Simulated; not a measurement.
## V_B-H2 in BP (F-43m), charge +1

One charge state (+1) of a complex in BP (F-43m), run in a cell of 54 host atoms with 1 B taken out and 2 H put in.

Calculated with an electronic-structure code; plane-wave PAW DFT, r2SCAN; relaxation and single points of a defect supercell at fixed charge in a uniform background.

## Step 1: The starting structure

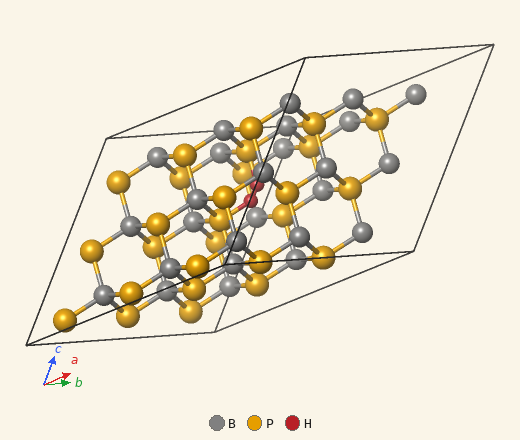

Start, viewed from a free direction; boron grey, phosphorus orange, hydrogen red.

The cell holds 55 atoms: 26 B, 27 P and 2 H. Cell: a = 9.623 Å, b = 9.623 Å, c = 9.623 Å, α = 60.0°, β = 60.0°, γ = 60.0°. It derives from BP (space group F-43m). Nearest the centre at fractional (0.667, 0.333, 0.667): H55 at 0.46 Å, H54 at 0.46 Å, P22 at 1.96 Å, P24 at 1.96 Å, P40 at 1.96 Å, P28 at 1.96 Å, B35 at 3.21 Å, B29 at 3.21 Å. The cell carries charge +1.

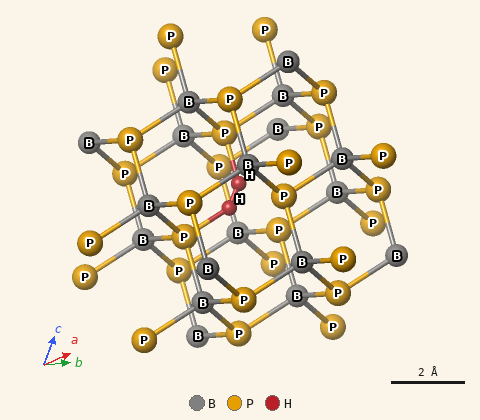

The atoms within 5 Å of the centre.

Structure file:

```xyz
55
Lattice="0.0000 6.8046 6.8046 6.8046 0.0000 6.8046 6.8046 6.8046 0.0000" Properties=species:S:1:pos:R:3 pbc="T T T"
B     0.0000    0.0000    0.0000
P     3.4023    3.4023    3.4023
B     2.2682    2.2682    0.0000
P     5.6705    5.6705    3.4023
B     4.5364    4.5364    0.0000
P     7.9386    7.9386    3.4023
B     2.2682    0.0000    2.2682
P     5.6705    3.4023    5.6705
B     4.5364    2.2682    2.2682
P     7.9386    5.6705    5.6705
B     6.8046    4.5364    2.2682
P    10.2068    7.9386    5.6705
B     4.5364    0.0000    4.5364
P     7.9386    3.4023    7.9386
B     6.8046    2.2682    4.5364
P    10.2068    5.6705    7.9386
B     9.0727    4.5364    4.5364
P    12.4750    7.9386    7.9386
B     0.0000    2.2682    2.2682
P     3.4023    5.6705    5.6705
B     2.2682    4.5364    2.2682
P     5.6705    7.9386    5.6705
B     4.5364    6.8046    2.2682
P     7.9386   10.2068    5.6705
B     2.2682    2.2682    4.5364
P     5.6705    5.6705    7.9386
B     4.5364    4.5364    4.5364
P     7.9386    7.9386    7.9386
B     6.8046    6.8046    4.5364
P    10.2068   10.2068    7.9386
B     4.5364    2.2682    6.8046
P     7.9386    5.6705   10.2068
B     6.8046    4.5364    6.8046
P    10.2068    7.9386   10.2068
B     9.0727    6.8046    6.8046
P    12.4750   10.2068   10.2068
B     0.0000    4.5364    4.5364
P     3.4023    7.9386    7.9386
B     2.2682    6.8046    4.5364
P     5.6705   10.2068    7.9386
B     4.5364    9.0727    4.5364
P     7.9386   12.4750    7.9386
B     2.2682    4.5364    6.8046
P     5.6705    7.9386   10.2068
B     4.5364    6.8046    6.8046
P     7.9386   10.2068   10.2068
P    10.2068   12.4750   10.2068
B     4.5364    4.5364    9.0727
P     7.9386    7.9386   12.4750
B     6.8046    6.8046    9.0727
P    10.2068   10.2068   12.4750
B     9.0727    9.0727    9.0727
P    12.4750   12.4750   12.4750
H     6.5373    8.8055    6.5373
H     7.0718    9.3400    6.5373
```

The host's dielectric constants go in as inputs: 9.31 for the electrons alone, 9.42 with the ions, computed on the host (DFPT, PBEsol, on the r2SCAN cell), and a cell off the functional's own equilibrium shifts the ionic part.

The cell's shortest repeat is 9.6 Å.

Spin is on, and the cell's moment is fixed at 2 μB.

## Step 2: Relaxing the atoms, r2SCAN

Random displacements of about 0.05 Å break the site symmetry at the start, so that the relaxation can reach a distorted minimum if there is one. Forces are taken on a 2×2×2 shifted mesh. The cell holds 1 electron fewer than the neutral one, with a uniform background that keeps it neutral on the whole. The moment is locked at 2 μB to get this spin state; other moments, where tried, are runs of their own.

Input file qp1_M2.relax/input.yaml:

```yaml
crystal:
  lattice:
    - [0.0, 2.26818541, 2.26818541]
    - [2.26818541, 0.0, 2.26818541]
    - [2.26818541, 2.26818541, 0.0]
  atoms:
    - { symbol: B, position: [0.0, 0.0, 0.0] }
    - { symbol: P, position: [0.75, 0.75, 0.75] }
  supercell: [3, 3, 3]
  defects:
    - { vacancy: 46 }
    - { interstitial: { symbol: H, position: [0.647028, 0.313695, 0.647028] } }
    - { interstitial: { symbol: H, position: [0.647028, 0.313695, 0.725582] } }
total_charge: 1
basis:
  ecutwfc: 500
  xc_grid: 2
hamiltonian:
  xc: r2scan
  pseudopotentials: { kind: paw, paw: { folder: soft_1 } }
kpoints:
  mp_grid: { grid: [2, 2, 2], shift: [0.5, 0.5, 0.5] }
magnetization:
  spin_polarized: true
  initial_magnetization: 2
  spin_locking: { lock_magnetization: hard }
scf:
  occupations: { method: fixed }
  max_iter: 60
output:
  forces: true
  charged_corrections:
    epsilon: 9.31
    static_epsilon: 9.42
    defect_position: [0.666667, 0.333333, 0.666667]
relax:
  f_tol: 0.02
  max_steps: 80
  random_displacement: { amplitude: 0.05, seed: 1524 }
checkpoint:
  write: "../qp1_M2.relax.run"
  compress: false
  write_wavefunctions: true
  write_every: 100000
```

Started as:

```sh
> dft run input.yaml --threads 4 --pin off --max-ram 7536MiB --backend cpu --events-out ev --progress --plain --runs-dir out
```

Numbers of over 12 decimals in the logs are rounded to 6 here.

The program printed:

```text
[... repeated set-up lines and file paths are left out, and long positions are rounded to six places ...]
Warning: This run holds its total moment fixed (magnetization.spin_locking.lock_magnetization: hard) and mixes its density by anderson or broyden (scf.mixing.algorithm, typed or taken by auto). [...]
Engine: dft, aarch64-unknown-linux-gnu
Pseudopotentials: kind: paw
Pseudopotential: B, paw, valence charge 3, recommended cutoff 500 eV (meta_gga), soft_1/B.paw
Pseudopotential: P, paw, valence charge 5, recommended cutoff 500 eV (meta_gga), soft_1/P.paw
Pseudopotential: H, paw, valence charge 1, recommended cutoff 500 eV (meta_gga), soft_1/H.paw
Functional definition: r2SCAN
  parameter k0 = 0.174
  parameter k1 = 0.065
  parameter a1 = 4.9479
  exchange = r2scan_x(k0 = k0, k1 = k1, a1 = a1)
  correlation = r2scan_c
Crystal: 55 atoms, lattice volume = 630.129 Å³
Basis set: ecut = 500 eV, 16049 PW (Γ), exchange–correlation on 144×144×144 points (8 copies of the dense FFT grid, shifted against one another)
Bands: 163, of which v1, the nominal top of the filled ones, is band 107 counted from 1 (106 counted from 0)
Symmetry: 1 space group operations
k-points: 4 of 8 (time reversal used)
Non-local potential: B, projectors of the file, l = 0: 2, l = 1: 2, l = 2: 1
Non-local potential: P, projectors of the file, l = 0: 2, l = 1: 2, l = 2: 1
Non-local potential: H, projectors of the file, l = 0: 2, l = 1: 1
PAW form: soft (Blöchl's): semilocal exchange-correlation on the pseudo side does not see the compensation charge
PAW frozen core: B, regenerated for the run's functional (the file was generated under x = pbe(κ = 0.804, μ = 0.219515), c = pbe(β = 0.066725))
PAW frozen core: P, regenerated for the run's functional (the file was generated under x = pbe(κ = 0.804, μ = 0.219515), c = pbe(β = 0.066725))
PAW one-centre angular grid: B, 302 points (default); XC on 223 of its mesh's 2233 points in the sphere
PAW one-centre angular grid: P, 302 points (default); XC on 160 Gauss nodes
PAW one-centre angular grid: H, 302 points (default); XC on 160 Gauss nodes
Initial density: superposition of atomic densities (chi_scale 0.1, normalization cell)
Starting moments: Σ|m| = 2 μB on 55 of 55 sites
Initial wavefunctions: pseudopotential atomic-orbital guess
Functional: x = r2scan, c = r2scan; τ floored in thin density (d = 2e-4 eV/Å³)
SCF iter   1: F=—  HF=-24637.646795 eV  |F-HF|=—  |Δ(HF+E_count)|=         —  Δρ=4.31e-2 (↑4.27e-2 ↓4.31e-2)  dr2=4.99e1  dr2_τ=1.38e0  dr2_m=1.26e-1  M=2.000 μB ∫|m|=2.003 μB  β_m=1.20  ethr=3.10e-3  ⟨swp⟩=5.8  Hψ=4648  notcnv=0  defer=416
preconditioner: auto → Resta (q_TF=auto, 2.279 Å⁻¹)  ε∞=4.4  [insulator: Δε(μ)=0.091 eV  Ē_g=11.702 eV  n_scr=136 (ndim 8)  ℏωp=21.6 eV  f_vac=0.000  ε∞_Penn≈4.4]
spin=Collinear: Resta preconditioning applied to the charge; magnetization (m = ρ↑ − ρ↓) channel mixes plain (no charge-response kernel on spin).
SCF iter   2: F=—  HF=-24631.112604 eV  |F-HF|=—  |Δ(HF+E_count)|=    6.53e0  Δρ=2.97e-2 (↑2.96e-2 ↓2.97e-2)  dr2=2.26e1  dr2_τ=4.98e-2  dr2_m=2.82e-3  M=2.000 μB ∫|m|=2.087 μB  β_m=1.20  ethr=3.10e-3  ⟨swp⟩=2.5  Hψ=2082  notcnv=0  defer=427  κ⁻¹=1.0e0(r=1)
SCF iter   3: F=—  HF=-24627.707347 eV  |F-HF|=—  |Δ(HF+E_count)|=    3.41e0  Δρ=1.03e-2 (↑1.03e-2 ↓1.03e-2)  dr2=2.47e0  dr2_τ=1.03e-2  dr2_m=6.02e-3  M=2.000 μB ∫|m|=2.148 μB  β_m=1.20  ethr=3.10e-3  ⟨swp⟩=2.2  Hψ=1861  notcnv=0  defer=429  κ⁻¹=6.4e-2(r=2)
SCF iter   4: F=—  HF=-24627.677441 eV  |F-HF|=—  |Δ(HF+E_count)|=   2.99e-2  Δρ=5.43e-3 (↑5.31e-3 ↓5.43e-3)  dr2=8.23e-1  dr2_τ=2.20e-3  dr2_m=1.18e-3  M=2.000 μB ∫|m|=2.122 μB  β_m=1.20  ethr=1.16e-3  ⟨swp⟩=3.1  Hψ=1593  notcnv=0  defer=432  κ⁻¹=6.7e-3(r=3)
SCF iter   5: F=—  HF=-24627.630088 eV  |F-HF|=—  |Δ(HF+E_count)|=   4.74e-2  Δρ=1.41e-3 (↑1.41e-3 ↓1.28e-3)  dr2=3.25e-2  dr2_τ=6.14e-4  dr2_m=3.78e-3  M=2.000 μB ∫|m|=2.099 μB  β_m=1.20  ethr=3.85e-4  ⟨swp⟩=3.0  Hψ=1617  notcnv=0  defer=432  κ⁻¹=1.2e-3(r=4)
SCF iter   6: F=—  HF=-24627.647544 eV  |F-HF|=—  |Δ(HF+E_count)|=   1.75e-2  Δρ=9.04e-4 (↑8.60e-4 ↓9.04e-4)  dr2=2.13e-2  dr2_τ=2.55e-4  dr2_m=4.63e-4  M=2.000 μB ∫|m|=2.096 μB  β_m=1.20  ethr=1.52e-5  ⟨swp⟩=3.5  Hψ=2025  notcnv=0  defer=432  κ⁻¹=1.8e-4(r=5)
SCF iter   7: F=—  HF=-24627.649483 eV  |F-HF|=—  |Δ(HF+E_count)|=   1.94e-3  Δρ=5.34e-4 (↑5.34e-4 ↓5.29e-4)  dr2=4.63e-3  dr2_τ=1.12e-4  dr2_m=6.21e-5  M=2.000 μB ∫|m|=2.094 μB  β_m=1.20  ethr=9.94e-6  ⟨swp⟩=3.0  Hψ=1530  notcnv=0  defer=432  κ⁻¹=1.1e-4(r=6)
SCF iter   8: F=—  HF=-24627.651281 eV  |F-HF|=—  |Δ(HF+E_count)|=   1.80e-3  Δρ=2.74e-4 (↑2.33e-4 ↓2.74e-4)  dr2=1.28e-3  dr2_τ=1.84e-5  dr2_m=3.21e-5  M=2.000 μB ∫|m|=2.094 μB  β_m=1.20  ethr=2.16e-6  ⟨swp⟩=2.5  Hψ=1835  notcnv=0  defer=432  κ⁻¹=7.8e-6(r=7)
SCF iter   9: F=—  HF=-24627.651670 eV  |F-HF|=—  |Δ(HF+E_count)|=   3.88e-4  Δρ=1.05e-4 (↑8.70e-5 ↓1.05e-4)  dr2=1.23e-4  dr2_τ=1.92e-6  dr2_m=4.74e-6  M=2.000 μB ∫|m|=2.094 μB  β_m=1.20  ethr=5.96e-7  ⟨swp⟩=2.5  Hψ=1619  notcnv=0  defer=432  κ⁻¹=2.9e-6(r=8)
SCF iter  10: F=—  HF=-24627.651771 eV  |F-HF|=—  |Δ(HF+E_count)|=   1.01e-4  Δρ=2.51e-5 (↑2.51e-5 ↓2.36e-5)  dr2=1.03e-5  dr2_τ=1.65e-7  dr2_m=3.90e-7  M=2.000 μB ∫|m|=2.094 μB  β_m=1.20  ethr=5.77e-8  ⟨swp⟩=2.5  Hψ=1775  notcnv=0  defer=432  κ⁻¹=8.9e-7(r=8)
SCF iter  11: F=—  HF=-24627.651773 eV  |F-HF|=—  |Δ(HF+E_count)|=   2.24e-6  Δρ=1.05e-5 (↑1.02e-5 ↓1.05e-5)  dr2=1.78e-6  dr2_τ=8.91e-8  dr2_m=7.03e-8  M=2.000 μB ∫|m|=2.094 μB  β_m=1.20  ethr=4.67e-9  ⟨swp⟩=4.2  Hψ=3408  notcnv=0  κ⁻¹=2.1e-6(r=8)
SCF iter  12: F=-24627.651772 eV  HF=-24627.651773 eV  |F-HF|=5.45e-7  |Δ(HF+E_count)|=   5.44e-7  Δρ=6.20e-6 (↑5.44e-6 ↓6.20e-6)  dr2=6.81e-7  dr2_τ=3.18e-8  dr2_m=8.88e-9  M=2.000 μB ∫|m|=2.094 μB  ethr=8.33e-10  ⟨swp⟩=3.2  Hψ=2904  notcnv=0
SCF 1 converged in 12 iterations: F = -24627.651772 eV  dr2 = 6.81e-7
  greatest PAW one-centre occupation: 0.791 electrons in one spin orbital (limit 2), on the P atom at site 27 (counted from 0), in its partial waves of l = 0
relax step   1: F+E_penalty+E_count = -24627.65177213 eV  Δ(F+E_penalty+E_count) = +0.000e0 eV  max|allowed force component| = 5.986e0 eV/Å  Δτ_max = 0.0000 Å  (12 SCF iters, dr2 threshold 1.00e-5 eV, accepted)
[... the SCF cycles and remarks between the steps are left out from here to the last step ...]
relax step   2: F+E_penalty+E_count = -24630.22551499 eV  Δ(F+E_penalty+E_count) = -2.574e0 eV  max|allowed force component| = 2.586e0 eV/Å  Δτ_max = 0.1961 Å  (7 SCF iters, dr2 threshold 1.00e-4 eV, accepted)
[...]
relax step   6: F+E_penalty+E_count = -24631.41859522 eV  Δ(F+E_penalty+E_count) = -3.553e-3 eV  max|allowed force component| = 2.329e-2 eV/Å  Δτ_max = 0.0234 Å  (6 SCF iters, dr2 threshold 8.77e-7 eV, accepted)
SCF iter   1: F=—  HF=-24631.418895 eV  |F-HF|=—  |Δ(HF+E_count)|=         —  Δρ=7.92e-5 (↑7.53e-5 ↓7.92e-5)  dr2=1.08e-4  dr2_τ=7.62e-6  dr2_m=3.71e-7  M=2.000 μB ∫|m|=2.135 μB  β_m=1.20  ethr=4.79e-7  ⟨swp⟩=4.2  Hψ=2578  notcnv=0  defer=432
SCF iter   2: F=—  HF=-24631.418903 eV  |F-HF|=—  |Δ(HF+E_count)|=   7.64e-6  Δρ=5.67e-5 (↑5.61e-5 ↓5.67e-5)  dr2=5.53e-5  dr2_τ=2.33e-7  dr2_m=1.80e-8  M=2.000 μB ∫|m|=2.135 μB  β_m=1.20  ethr=5.06e-8  ⟨swp⟩=2.4  Hψ=1931  notcnv=0  defer=429  κ⁻¹=1.0e0(r=1)
SCF iter   3: F=—  HF=-24631.418690 eV  |F-HF|=—  |Δ(HF+E_count)|=   2.13e-4  Δρ=2.11e-5 (↑2.11e-5 ↓2.07e-5)  dr2=6.63e-6  dr2_τ=3.19e-8  dr2_m=1.09e-8  M=2.000 μB ∫|m|=2.135 μB  β_m=1.20  ethr=2.58e-8  ⟨swp⟩=2.4  Hψ=1583  notcnv=0  defer=419  κ⁻¹=1.4e-1(r=2)
SCF iter   4: F=—  HF=-24631.418690 eV  |F-HF|=—  |Δ(HF+E_count)|=   5.93e-8  Δρ=5.56e-6 (↑5.56e-6 ↓5.53e-6)  dr2=6.47e-7  dr2_τ=1.42e-9  dr2_m=2.38e-9  M=2.000 μB ∫|m|=2.135 μB  β_m=1.20  ethr=3.10e-9  ⟨swp⟩=2.1  Hψ=1586  notcnv=0  defer=419  κ⁻¹=4.2e-3(r=3)
SCF iter   5: F=—  HF=-24631.418690 eV  |F-HF|=—  |Δ(HF+E_count)|=   5.43e-8  Δρ=1.95e-6 (↑1.91e-6 ↓1.95e-6)  dr2=6.64e-8  dr2_τ=4.21e-10  dr2_m=2.01e-9  M=2.000 μB ∫|m|=2.135 μB  β_m=1.20  ethr=4.67e-11  ⟨swp⟩=3.0  Hψ=4626  notcnv=0  κ⁻¹=7.0e-4(r=4)
SCF iter   6: F=-24631.418690 eV  HF=-24631.418690 eV  |F-HF|=3.57e-9  |Δ(HF+E_count)|=   2.22e-8  Δρ=9.07e-7 (↑9.07e-7 ↓8.92e-7)  dr2=1.61e-8  dr2_τ=1.14e-10  dr2_m=2.33e-10  M=2.000 μB ∫|m|=2.135 μB  ethr=3.10e-11  ⟨swp⟩=3.8  Hψ=3100  notcnv=0
SCF 7 converged in 6 iterations: F = -24631.418690 eV  dr2 = 1.61e-8
relax step   7: F+E_penalty+E_count = -24631.41868978 eV  Δ(F+E_penalty+E_count) = -9.456e-5 eV  max|allowed force component| = 1.316e-2 eV/Å  Δτ_max = 0.0050 Å  (6 SCF iters, accepted)
NSCF: frozen V_eff on 4 k-points
the band table was solved once a step of the walk had ended and its energy, with any forces and stress, was formed, with the checks that follow a solve (8001 applications of the Hamiltonian). They found nothing against the state; [...]
iter 1 solved again at ethr=7.52e-12 eV; its pass at ethr=3.10e-3 eV (dr2=1.61e-8 eV) is discarded
SCF iter   1: F=—  HF=-24631.418690 eV  |F-HF|=—  |Δ(HF+E_count)|=         —  Δρ=9.07e-7 (↑9.07e-7 ↓8.91e-7)  dr2=1.61e-8  dr2_τ=1.14e-10  dr2_m=2.37e-10  M=2.000 μB ∫|m|=2.135 μB  β_m=1.20  ethr=7.52e-12  ⟨swp⟩=1.0  Hψ=3640  notcnv=0
SCF iter   2: F=-24631.418690 eV  HF=-24631.418690 eV  |F-HF|=2.99e-9  |Δ(HF+E_count)|=   2.72e-9  Δρ=6.67e-7 (↑6.67e-7 ↓6.63e-7)  dr2=8.65e-9  dr2_τ=3.87e-11  dr2_m=1.08e-11  M=2.000 μB ∫|m|=2.135 μB  ethr=7.52e-12  ⟨swp⟩=2.8  Hψ=2200  notcnv=0
SCF 8 converged in 2 iterations: F = -24631.418690 eV  dr2 = 8.65e-9
NSCF: frozen V_eff on 4 k-points
the band table was solved once a step of the walk had ended and its energy, with any forces and stress, was formed, with the checks that follow a solve (4892 applications of the Hamiltonian). They found nothing against the state; [...]
SCF converged after 2 iterations
Stability not checked: this state was not tested for a lower state beside it, because the mixer in use, unlike msr1, does not test its closes by its own steps (another_mixer; see scf.mixing.algorithm and scf.lower_state_search)
Magnetization: 2.0000 μB (108.0000 up, 106.0000 down)
Absolute magnetization: 2.1381 μB (∫|ρ↑−ρ↓|, with the PAW one-centre terms)
Spin contamination: 0.0122 ħ² per cell (⟨S²⟩ above its minimum at these occupations)
Per-site moments (μB) at R_I (Å): [(0.00102893, 0.808033), (0.026975, 0.809535), (0.00116771, 0.808022), [... 52 left out ...]
Free energy (F): -24631.418690 eV
Harris-Foulkes:  -24631.418690 eV  (|F-HF|=2.99e-9)
Internal energy: -24631.418690 eV  (E = F + TS)
E sigma→0 (E₀):  -24631.418690 eV
Fermi energy:    9.107973 (↑ 9.321049, ↓ 8.595022) eV
--- Per-component energies (eV) ---
  E_band       = 478.246853
  E_kinetic    = 3227.770055
  E_local      = -1700.254888  (includes V_loc(G=0)·N_el)
  E_nonlocal   = 1041.905747
  E_hartree    = 483.134340
  E_xc         = -2718.190006
  E_vxc        = -2914.586257  (∫ρ·V_xc dr)
  E_paw        = -17353.424029  (= ΣΔE_a)
  E_vpaw       = -275.087113  (= ΣTr[D̂ρ^β])
  E_aug_tail   = -0.000145  (compensation charges beyond the density's cutoff)
  E_vtau       = 132.230669  (kinetic-family band-sum trace: ∫τ·v_τ [+ j·A + Jᵃ·Aᵃ] dr)
  E_ewald      = -7609.427525
  E_core_change = -2.932238  (= ΣΔE_core)
  E_smearing   = -0.000000  (= −TS)
  E_closure    = 0.000000  (closes the sum)
  E_deformation_potential = 16.129116  (in the stress; not in F)
  Σ components = -24631.418690   (vs F -24631.418690, Δ=0.00e0)
--- Forces (eV/Å), atoms counted from 1 ---
  atom   1  B     -0.00080218     0.00007947     0.00001587
  atom   2  P     -0.00239888     0.00003590     0.00022295
  [... 19 atoms left out ...]
  atom  22  P     -0.00027500     0.00005456     0.00164009
  [... 1 atom left out ...]
  atom  24  P      0.00161546     0.00172136    -0.00198255
  [... 3 atoms left out ...]
  atom  28  P     -0.00074947     0.00048570    -0.00139851
  atom  29  B      0.00332493    -0.00220699    -0.00188064
  [... 5 atoms left out ...]
  atom  35  B      0.00037051     0.00027329     0.00089237
  [... 4 atoms left out ...]
  atom  40  P      0.00037908    -0.00005208    -0.00120313
  atom  41  B     -0.00167591     0.00337339    -0.00193645
  [... 3 atoms left out ...]
  atom  45  B      0.00400940     0.00362559    -0.01326386
  [... 8 atoms left out ...]
  atom  54  H     -0.00082273    -0.00026396     0.00135697
  atom  55  H     -0.00011613    -0.00111145     0.00121753
  max |Σ_I F_I| component: 5.92e-3 eV/Å
--- Charged-cell corrections in eV (Makov–Payne, q = +1.000 e, ε = 9.420) ---
  F (periodic)     = -24631.418690  (uncorrected; the corrections below are reported, never added to it)
  E_corr1          = +0.257494  (monopole, q²α_M/2εL)
  F Makov-Payne    = -24631.161196  (F + E_corr1; no measured alignment; for a localised charge, not one spread in a band: unchecked)
  no potential alignment in this run, which stands beside a crystal: run the host's input off dft write-host-input, and read the two finished runs by dft place-levels (neither reads a slab, a wire or a sheet, whose cell leaves a vacuum)
--- Band table (eV; the first three rows and the last of 8) ---
  k-point 0 ↑: bands = ["-7.0696", "-6.0495", "-5.4498", "-5.4039", [... 155 left out ...] "15.6112", "15.7100", "15.7137", "16.6717"]
  k-point 1 ↑: bands = ["-6.7270", "-6.3803", "-6.0382", "-5.7134", [... 155 left out ...] "15.6608", "15.6720", "15.7219", "15.7750"]
  [... further k-points left out ...]
--- Relaxed structure (7 steps of the walk, 7 accepted, 0 SCFs on fresh bases) ---
  F+E_penalty+E_count = -24631.41868978 eV   max|allowed force component| = 1.316e-2 eV/Å
  atoms:
    - { symbol: B, position: [0.000692, 0.000292, -0.000514] }
    - { symbol: P, position: [0.249853, 0.249804, 0.249758] }
    [... 19 atoms left out ...]
    - { symbol: P, position: [0.578508, 0.245174, 0.570937] }
    [... 1 atom left out ...]
    - { symbol: P, position: [0.578636, 0.245024, 0.937558] }
    [... 3 atoms left out ...]
    - { symbol: P, position: [0.578467, 0.603649, 0.575020] }
    - { symbol: B, position: [0.331882, 0.334667, 0.665612] }
    [... 5 atoms left out ...]
    - { symbol: B, position: [0.333179, 0.666573, 0.666271] }
    [... 4 atoms left out ...]
    - { symbol: P, position: [0.937113, 0.245002, 0.574982] }
    - { symbol: B, position: [0.668127, -0.001472, 0.665659] }
    [... 3 atoms left out ...]
    - { symbol: B, position: [0.667113, 0.333651, 0.326951] }
    [... 8 atoms left out ...]
    - { symbol: H, position: [0.648583, 0.316132, 0.606637] }
    - { symbol: H, position: [0.649141, 0.314647, 0.761093] }
```

The job ended after 7 min (4 threads of Arm Neoverse V1, shared host; peak memory 3.5 GiB).

[end of part 1 of 2]

[Logs are printed without paths, hosts, clocks, repeated set-up lines and the standing remarks that a program may print on its own settings, such as how far it seeks lower states.]

[Hosts, paths, dates, database ids (printed as entryN), source tags and the programs' standing remarks are cut or masked in the printed files.]

[A defect's name tells the site on which it was built; relaxed atoms can leave that site.]

[For some hosts the program warned that the k-mesh of the response run may be too coarse for force constants and the static dielectric constant; such warnings are not shown here.]
